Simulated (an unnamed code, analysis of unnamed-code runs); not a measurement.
**V_H (+1) in a 72-atom cell of MgH2 (P4_2/mnm)**

How does the lattice of MgH2 (P4_2/mnm) respond to V_H at charge +1, and which states lie at the filling edge? The model is a cell of 72 host atoms with 1 H taken out.

Program: the unnamed code. Level of theory: plane-wave PAW DFT, PBEsol; relaxation and single points of a defect supercell at fixed charge in a uniform background. Results are calculated unless marked as measured.

### 1. Set-up

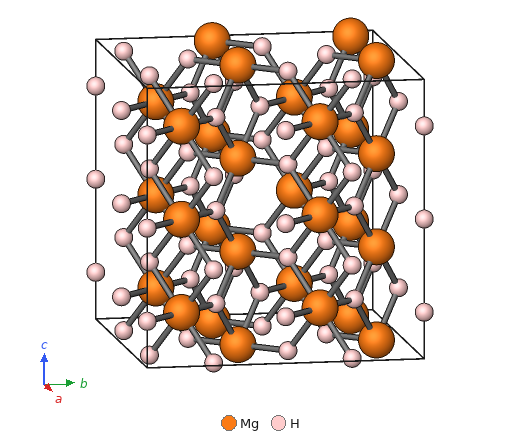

The cell as given, slightly off an axis (magnesium orange, hydrogen pink). Bonds to atoms that aren't drawn are left out. Some periodic images of atoms are drawn too.

The cell holds 71 atoms: 24 Mg and 47 H. Cell: a = 8.954 Å, b = 8.954 Å, c = 9.023 Å, α = 90.0°, β = 90.0°, γ = 90.0°. It derives from MgH2 (space group P4_2/mnm). Nearest the centre at fractional (0.402, 0.598, 0.500): Mg25 at 1.93 Å, Mg67 at 1.95 Å, Mg61 at 1.95 Å, H47 at 2.48 Å, H15 at 2.74 Å, H9 at 2.74 Å, H70 at 2.74 Å, H64 at 2.74 Å. The cell carries charge +1.

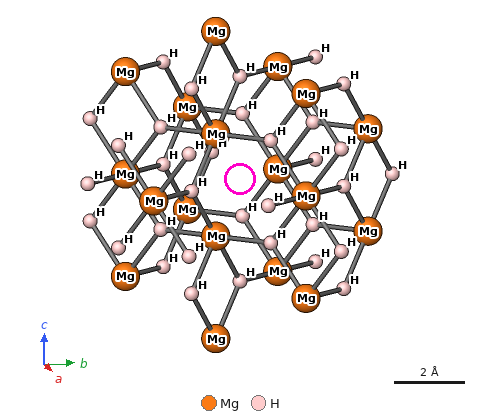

The atoms within 5 Å of the centre. A ring marks the centre wherever it is empty.

Structure file:

```xyz
71
Lattice="8.9544 0.0000 0.0000 0.0000 8.9544 0.0000 0.0000 0.0000 9.0232" Properties=species:S:1:pos:R:3 pbc="T T T"
Mg    2.2386    2.2386    1.5039
Mg    0.0000    0.0000    0.0000
H     3.1141    3.1141    0.0000
H     3.6017    0.8755    1.5039
H     1.3631    1.3631    0.0000
H     0.8755    3.6017    1.5039
Mg    2.2386    2.2386    4.5116
Mg    0.0000    0.0000    3.0077
H     3.1141    3.1141    3.0077
H     3.6017    0.8755    4.5116
H     1.3631    1.3631    3.0077
H     0.8755    3.6017    4.5116
Mg    2.2386    2.2386    7.5194
Mg    0.0000    0.0000    6.0155
H     3.1141    3.1141    6.0155
H     3.6017    0.8755    7.5194
H     1.3631    1.3631    6.0155
H     0.8755    3.6017    7.5194
Mg    2.2386    6.7158    1.5039
Mg    0.0000    4.4772    0.0000
H     3.1141    7.5913    0.0000
H     3.6017    5.3527    1.5039
H     1.3631    5.8403    0.0000
H     0.8755    8.0789    1.5039
Mg    2.2386    6.7158    4.5116
Mg    0.0000    4.4772    3.0077
H     3.1141    7.5913    3.0077
H     1.3631    5.8403    3.0077
H     0.8755    8.0789    4.5116
Mg    2.2386    6.7158    7.5194
Mg    0.0000    4.4772    6.0155
H     3.1141    7.5913    6.0155
H     3.6017    5.3527    7.5194
H     1.3631    5.8403    6.0155
H     0.8755    8.0789    7.5194
Mg    6.7158    2.2386    1.5039
Mg    4.4772    0.0000    0.0000
H     7.5913    3.1141    0.0000
H     8.0789    0.8755    1.5039
H     5.8403    1.3631    0.0000
H     5.3527    3.6017    1.5039
Mg    6.7158    2.2386    4.5116
Mg    4.4772    0.0000    3.0077
H     7.5913    3.1141    3.0077
H     8.0789    0.8755    4.5116
H     5.8403    1.3631    3.0077
H     5.3527    3.6017    4.5116
Mg    6.7158    2.2386    7.5194
Mg    4.4772    0.0000    6.0155
H     7.5913    3.1141    6.0155
H     8.0789    0.8755    7.5194
H     5.8403    1.3631    6.0155
H     5.3527    3.6017    7.5194
Mg    6.7158    6.7158    1.5039
Mg    4.4772    4.4772    0.0000
H     7.5913    7.5913    0.0000
H     8.0789    5.3527    1.5039
H     5.8403    5.8403    0.0000
H     5.3527    8.0789    1.5039
Mg    6.7158    6.7158    4.5116
Mg    4.4772    4.4772    3.0077
H     7.5913    7.5913    3.0077
H     8.0789    5.3527    4.5116
H     5.8403    5.8403    3.0077
H     5.3527    8.0789    4.5116
Mg    6.7158    6.7158    7.5194
Mg    4.4772    4.4772    6.0155
H     7.5913    7.5913    6.0155
H     8.0789    5.3527    7.5194
H     5.8403    5.8403    6.0155
H     5.3527    8.0789    7.5194
```

Screening for the image-charge correction: ε∞ = (4.16, 4.16, 4.21), ε0 = (11.89, 11.89, 8.50), from a response run on this crystal (DFPT, PBEsol) at that run's own cell.

The cell's shortest repeat is 9.0 Å.

### 2. Relaxing the atoms, PBEsol

Each atom starts 0.05 Å or so off its site in a random direction: a symmetric start keeps its symmetry, and would miss off-centre moves and Jahn–Teller distortions. Forces are taken at the zone centre alone. The cell holds 1 electron fewer than the neutral one, with a uniform background that keeps it neutral on the whole.

Contents of qp1.relax_smeared/input.yaml:

```yaml
crystal:
  lattice:
    - [4.47718515, 0.0, 0.0]
    - [0.0, 4.47718515, 0.0]
    - [0.0, 0.0, 3.0077407]
  atoms:
    - { symbol: Mg, position: [0.5, 0.5, 0.5] }
    - { symbol: Mg, position: [0.0, 0.0, 0.0] }
    - { symbol: H, position: [0.69554375, 0.69554375, 0.0] }
    - { symbol: H, position: [0.80445625, 0.19554375, 0.5] }
    - { symbol: H, position: [0.30445625, 0.30445625, 0.0] }
    - { symbol: H, position: [0.19554375, 0.80445625, 0.5] }
  supercell: [2, 2, 3]
  defects: [{ vacancy: 27 }]
total_charge: 1
basis:
  ecutwfc: 420
  xc_grid: 2
hamiltonian:
  xc: pbesol
kpoints:
  mp_grid: { grid: [1, 1, 1] }
scf:
  occupations: { method: fermi_dirac, width: 0.01 }
  max_iter: 60
output:
  forces: true
  charged_corrections: { epsilon: [4.16, 4.16, 4.21], static_epsilon: [11.89, 11.89, 8.5] }
relax:
  f_tol: 0.01
  max_steps: 80
  random_displacement: { amplitude: 0.05, seed: 7 }
checkpoint:
  write: "../qp1.relax_smeared.run"
  compress: false
  write_wavefunctions: true
  write_every: 100000
```

On the command line:

```
dft run input.yaml --threads 4 --pin off --max-ram 7536MiB --backend cpu --events-out ev --progress --plain --runs-dir out
```

Numbers of over 12 decimals in the logs are rounded to 6 here.

The program printed:

```text
[... repeated set-up lines and file paths are left out, and long positions are rounded to six places ...]
Engine: dft, x86_64-unknown-linux-gnu
Pseudopotentials: kind: paw
Pseudopotential: Mg, paw, valence charge 10, recommended cutoff 420 eV (normal), Mg.paw
Pseudopotential: H, paw, valence charge 1, recommended cutoff 420 eV (normal), H.paw
Functional definition: PBEsol
  exchange = pbesol_x
  correlation = pbesol_c
Crystal: 71 atoms, lattice volume = 723.489 Å³
Basis set: ecut = 420 eV, 14111 PW (Γ), exchange–correlation on 120×120×128 points (8 copies of the dense FFT grid, shifted against one another)
Bands: 214, of which v1, the nominal top of the filled ones, is band 143 counted from 1 (142 counted from 0)
Symmetry: 1 space group operations
k-points: 1
Non-local potential: Mg, projectors of the file, l = 0: 3, l = 1: 2, l = 2: 1
Non-local potential: H, projectors of the file, l = 0: 2, l = 1: 1
PAW form: soft (Blöchl's): semilocal exchange-correlation on the pseudo side does not see the compensation charge
PAW frozen core: Mg, regenerated for the run's functional, and the local potential with it (the file was generated under x = pbe(κ = 0.804, μ = 0.219515), c = pbe(β = 0.066725))
PAW one-centre angular grid: Mg, 110 points (default); XC on 64 Gauss nodes
PAW one-centre angular grid: H, 110 points (default); XC on 64 Gauss nodes
Initial density: superposition of atomic densities (neutral atoms scaled as one to the charged cell's electrons: chi_scale 0, normalization atom), corrected by the library's trained network
Initial wavefunctions: pseudopotential atomic-orbital guess
Functional: x = pbesol(κ = 0.804, μ = 0.123457), c = pbesol(β = 0.046)
SCF iter   1: F=—  HF=-46639.042342 eV  |F-HF|=—  |Δ(HF+E_count)|=         —  Δρ=9.63e-3  dr2=9.52e-1  ethr=1.77e-3  ⟨swp⟩=6.0  Hψ=973  notcnv=0  defer=23
preconditioner: auto → Resta (q_TF=auto, 2.337 Å⁻¹)  ε∞=2.9  [insulator: Δε(μ)=2.495 eV  Ē_g=9.828 eV  σ=0.010 eV  W_gap=1.00  n_scr=170 (ndim 8)  ℏωp=13.4 eV  f_vac=0.000  D(μ)=0.00/eV (n_scr^D=0)  ε∞_Penn≈2.9]
SCF iter   2: F=—  HF=-46638.762008 eV  |F-HF|=—  |Δ(HF+E_count)|=   2.80e-1  Δρ=4.66e-3  dr2=2.38e-1  ethr=3.33e-4  ⟨swp⟩=2.0  Hψ=251  notcnv=0  defer=67
SCF iter   3: F=—  HF=-46638.675221 eV  |F-HF|=—  |Δ(HF+E_count)|=   8.68e-2  Δρ=7.35e-4  dr2=6.42e-3  ethr=8.31e-5  ⟨swp⟩=5.0  Hψ=203  notcnv=0  defer=67
SCF iter   4: F=—  HF=-46638.674447 eV  |F-HF|=—  |Δ(HF+E_count)|=   7.74e-4  Δρ=2.03e-4  dr2=2.92e-4  ethr=2.24e-6  ⟨swp⟩=4.0  Hψ=273  notcnv=0  defer=67
SCF iter   5: F=—  HF=-46638.674962 eV  |F-HF|=—  |Δ(HF+E_count)|=   5.15e-4  Δρ=3.43e-5  dr2=1.12e-5  ethr=1.02e-7  ⟨swp⟩=2.0  Hψ=355  notcnv=0  defer=67
SCF iter   6: F=-46638.674966 eV  HF=-46638.674965 eV  |F-HF|=1.83e-7  |Δ(HF+E_count)|=   3.46e-6  Δρ=9.63e-6  dr2=7.58e-7  ethr=8.74e-10  ⟨swp⟩=4.0  Hψ=551  notcnv=0
SCF 1 converged in 6 iterations: F = -46638.674966 eV  dr2 = 7.58e-7
  greatest PAW one-centre occupation: 1.000 electrons in one spin orbital (limit 2), on the Mg atom at site 12 (counted from 0), in its partial waves of l = 0
relax step   1: F+E_penalty+E_count = -46638.67496553 eV  Δ(F+E_penalty+E_count) = +0.000e0 eV  max|allowed force component| = 1.424e0 eV/Å  Δτ_max = 0.0000 Å  (6 SCF iters, dr2 threshold 2.50e-6 eV, accepted)
[... the SCF cycles and remarks between the steps are left out from here to the last step ...]
relax step   2: F+E_penalty+E_count = -46639.65493071 eV  Δ(F+E_penalty+E_count) = -9.800e-1 eV  max|allowed force component| = 2.599e-1 eV/Å  Δτ_max = 0.1944 Å  (5 SCF iters, dr2 threshold 1.00e-4 eV, accepted)
relax step   3: F+E_penalty+E_count = -46639.87392505 eV  Δ(F+E_penalty+E_count) = -2.190e-1 eV  max|allowed force component| = 7.124e-2 eV/Å  Δτ_max = 0.1582 Å  (6 SCF iters, dr2 threshold 4.22e-6 eV, accepted)
relax step   4: F+E_penalty+E_count = -46639.88389592 eV  Δ(F+E_penalty+E_count) = -9.971e-3 eV  max|allowed force component| = 7.390e-3 eV/Å  Δτ_max = 0.0403 Å  (5 SCF iters, dr2 threshold 3.17e-7 eV, accepted)
iter 1 solved again at ethr=1.14e-11 eV; its pass at ethr=3.10e-3 eV (dr2=3.25e-8 eV) is discarded
SCF iter   1: F=—  HF=-46639.883530 eV  |F-HF|=—  |Δ(HF+E_count)|=         —  Δρ=2.33e-6  dr2=3.27e-8  ethr=1.14e-11  ⟨swp⟩=1.0  Hψ=598  notcnv=0  defer=66
SCF iter   2: F=—  HF=-46639.883896 eV  |F-HF|=—  |Δ(HF+E_count)|=   3.66e-4  Δρ=1.10e-6  dr2=1.17e-8  ethr=1.14e-11  ⟨swp⟩=4.0  Hψ=551  notcnv=0
SCF iter   3: F=-46639.883896 eV  HF=-46639.883896 eV  |F-HF|=2.38e-9  |Δ(HF+E_count)|=   8.32e-9  Δρ=4.55e-7  dr2=2.49e-9  ethr=4.08e-12  ⟨swp⟩=1.0  Hψ=506  notcnv=0
SCF 5 converged in 3 iterations: F = -46639.883896 eV  dr2 = 2.49e-9
relax step   5: F+E_penalty+E_count = -46639.88389593 eV  Δ(F+E_penalty+E_count) = -1.094e-8 eV  max|allowed force component| = 7.394e-3 eV/Å  Δτ_max = 0.0000 Å  (3 SCF iters, accepted)
NSCF: frozen V_eff on 1 k-points
the band table was solved once a step of the walk had ended and its energy, with any forces and stress, was formed, with the checks that follow a solve (973 applications of the Hamiltonian). They found nothing against the state; [...]
SCF converged after 3 iterations
Free energy (F): -46639.883896 eV
Harris-Foulkes:  -46639.883896 eV  (|F-HF|=2.38e-9)
Internal energy: -46639.883896 eV  (E = F + TS)
E sigma→0 (E₀):  -46639.883896 eV
Fermi energy:    3.508474 eV
--- Per-component energies (eV) ---
  E_band       = -8947.404056
  E_kinetic    = 2466.204027
  E_local      = -41354.120416  (includes V_loc(G=0)·N_el)
  E_nonlocal   = 2363.373976
  E_hartree    = 14837.749652
  E_xc         = -1105.641861
  E_vxc        = -1436.860024  (∫ρ·V_xc dr)
  E_paw        = -6766.653461  (= ΣΔE_a)
  E_vpaw       = -661.441776  (= ΣTr[D̂ρ^β])
  E_aug_tail   = -0.059404  (compensation charges beyond the density's cutoff)
  E_ewald      = -17082.149103
  E_core_change = 1.412694  (= ΣΔE_core)
  E_smearing   = -0.000000  (= −TS)
  E_closure    = -0.000000  (closes the sum)
  E_deformation_potential = 10.098137  (in the stress; not in F)
  Σ components = -46639.883896   (vs F -46639.883896, Δ=0.00e0)
--- Forces (eV/Å), atoms counted from 1 ---
  atom   1  Mg     0.00042147    -0.00150449    -0.00098532
  atom   2  Mg     0.00228259    -0.00253611     0.00021237
  [... 6 atoms left out ...]
  atom   9  H      0.00155776    -0.00088791    -0.00296526
  [... 5 atoms left out ...]
  atom  15  H      0.00231373     0.00031412     0.00234360
  [... 9 atoms left out ...]
  atom  25  Mg     0.00462814    -0.00583303     0.00035012
  [... 2 atoms left out ...]
  atom  28  H      0.00155974    -0.00029374     0.00136292
  [... 5 atoms left out ...]
  atom  34  H      0.00040912     0.00078703    -0.00038903
  [... 12 atoms left out ...]
  atom  47  H     -0.00215004     0.00286570     0.00118111
  [... 13 atoms left out ...]
  atom  61  Mg    -0.00007487     0.00067427    -0.00435544
  [... 2 atoms left out ...]
  atom  64  H      0.00172583    -0.00168797    -0.00191838
  [... 2 atoms left out ...]
  atom  67  Mg     0.00109836    -0.00147763     0.00494399
  [... 2 atoms left out ...]
  atom  70  H      0.00068390    -0.00129905     0.00184532
  [... 1 atom left out ...]
  max |Σ_I F_I| component: 3.64e-5 eV/Å
--- Charged-cell corrections in eV (Makov–Payne, q = +1.000 e, ε = [11.890, 11.890, 8.500]) ---
  F (periodic)     = -46639.883896  (uncorrected; the corrections below are reported, never added to it)
  E_corr1          = +0.211756  (monopole, q²α_M/2ε̄L, of the cell on which ε is isotropic)
  F Makov-Payne    = -46639.672140  (F + E_corr1; no measured alignment; for a localised charge, not one spread in a band: unchecked)
  no potential alignment in this run, which stands beside a crystal: run the host's input off dft write-host-input, and read the two finished runs by dft place-levels (neither reads a slab, a wire or a sheet, whose cell leaves a vacuum)
--- Band table (eV) ---
  k-point 0: bands = ["-71.5930", "-71.5922", "-71.5505", "-71.3329", [... 206 left out ...] "13.7075", "13.7263", "13.7535", "13.7556"]
--- Relaxed structure (5 steps of the walk, 5 accepted, 0 SCFs on fresh bases) ---
  F+E_penalty+E_count = -46639.88389593 eV   max|allowed force component| = 7.394e-3 eV/Å
  atoms:
    - { symbol: Mg, position: [0.249026, 0.249893, 0.166187] }
    - { symbol: Mg, position: [0.006390, -0.006558, -4.8402898382064584e-5] }
    [... 6 atoms left out ...]
    - { symbol: H, position: [0.347688, 0.354956, 0.336190] }
    [... 5 atoms left out ...]
    - { symbol: H, position: [0.347656, 0.354930, 0.663757] }
    [... 9 atoms left out ...]
    - { symbol: Mg, position: [0.227818, 0.772081, 0.499950] }
    [... 2 atoms left out ...]
    - { symbol: H, position: [0.159365, 0.647148, 0.340921] }
    [... 5 atoms left out ...]
    - { symbol: H, position: [0.159598, 0.646952, 0.658894] }
    [... 12 atoms left out ...]
    - { symbol: H, position: [0.590788, 0.408874, 0.499957] }
    [... 13 atoms left out ...]
    - { symbol: Mg, position: [0.519030, 0.480762, 0.317015] }
    [... 2 atoms left out ...]
    - { symbol: H, position: [0.644859, 0.652097, 0.336159] }
    [... 2 atoms left out ...]
    - { symbol: Mg, position: [0.518898, 0.480905, 0.682827] }
    [... 2 atoms left out ...]
    - { symbol: H, position: [0.644915, 0.652090, 0.663726] }
    [... 1 atom left out ...]
```

Wall time 8.1 s (4 threads of Intel Xeon Platinum 8488C (Sapphire Rapids), shared host); peak memory 0.84 GiB.

Step by step:

```tsv
step	energy less that of the first step (eV)	largest force component (eV/Å)
1	0.0000	1.4242
2	-0.9800	0.2599
3	-1.1990	0.0712
4	-1.2089	0.0074
5	-1.2089	0.0074
```

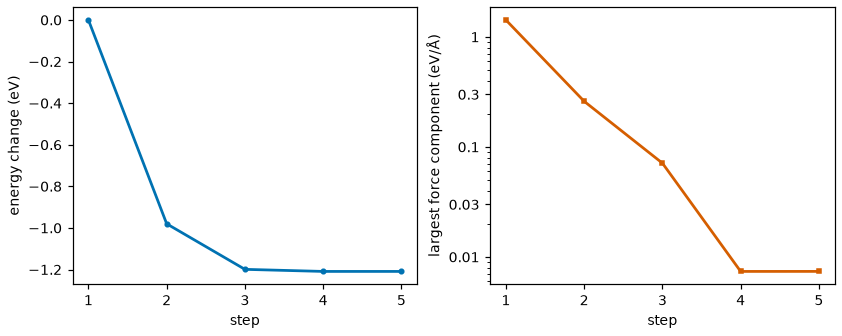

Energy and largest force along the relaxation.

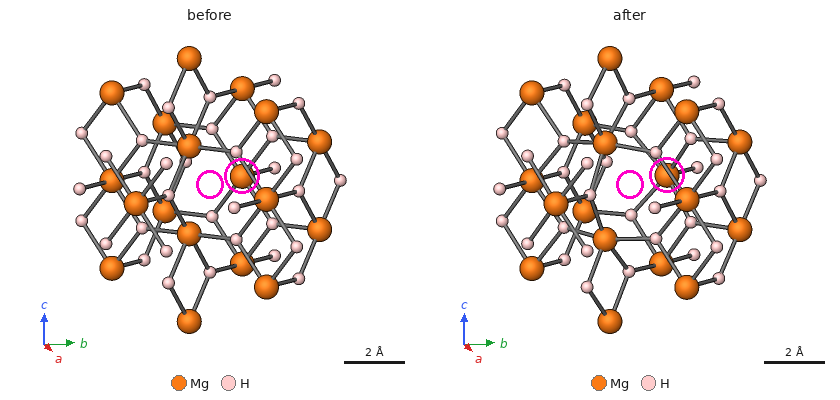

Before and after: the atoms that start within 5 Å of the centre. Mg25, which moves most, is ringed if it is among them. A ring with no atom in it marks the empty centre.

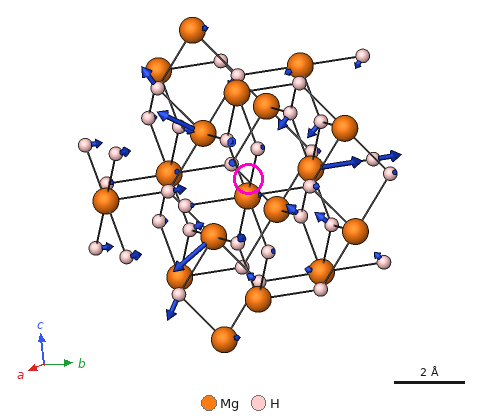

Displacements in the relaxation from the typed sites near the centre, exaggerated, the mean shift taken out; the longest in the cell stands for 0.28 Å. A ring marks the centre wherever it is empty.

The atoms that moved most (Å, from the sites as typed, ahead of the random displacement, the mean shift of all atoms taken out):

```tsv
atom	dx	dy	dz	length
Mg25	-0.201	0.202	0.000	0.285
Mg61	0.168	-0.168	-0.147	0.280
Mg67	0.167	-0.167	0.146	0.278
H29	-0.113	0.110	0.000	0.158
H41	0.052	-0.054	-0.124	0.145
H53	0.053	-0.053	0.123	0.144
H34	0.064	-0.043	-0.070	0.104
H27	0.042	-0.062	0.069	0.102
```

The largest force component ends at 0.0074 eV/Å, within the tolerance of 0.01 eV/Å. The energy fell by 1.21 eV, counted from the randomly displaced start.

Neighbours of the ideal centre at the end:

```tsv
atom	distance (Å)
Mg25	2.208
Mg67	2.215
Mg61	2.218
H47	2.390
H34	2.640
H27	2.642
H28	2.643
H32	2.643
H70	2.672
H64	2.673
H15	2.674
H9	2.674
```

[end of part 1 of 2]

[Logs are printed without paths, hosts, clocks, repeated set-up lines and the standing remarks that a program may print on its own settings, such as how far it seeks lower states.]

[Hosts, paths, dates, database ids (printed as entryN), source tags and the programs' standing remarks are cut or masked in the printed files.]

[A defect's name tells the site on which it was built; relaxed atoms can leave that site.]

[For some hosts the program warned that the k-mesh of the response run may be too coarse for force constants and the static dielectric constant; such warnings are not shown here.]
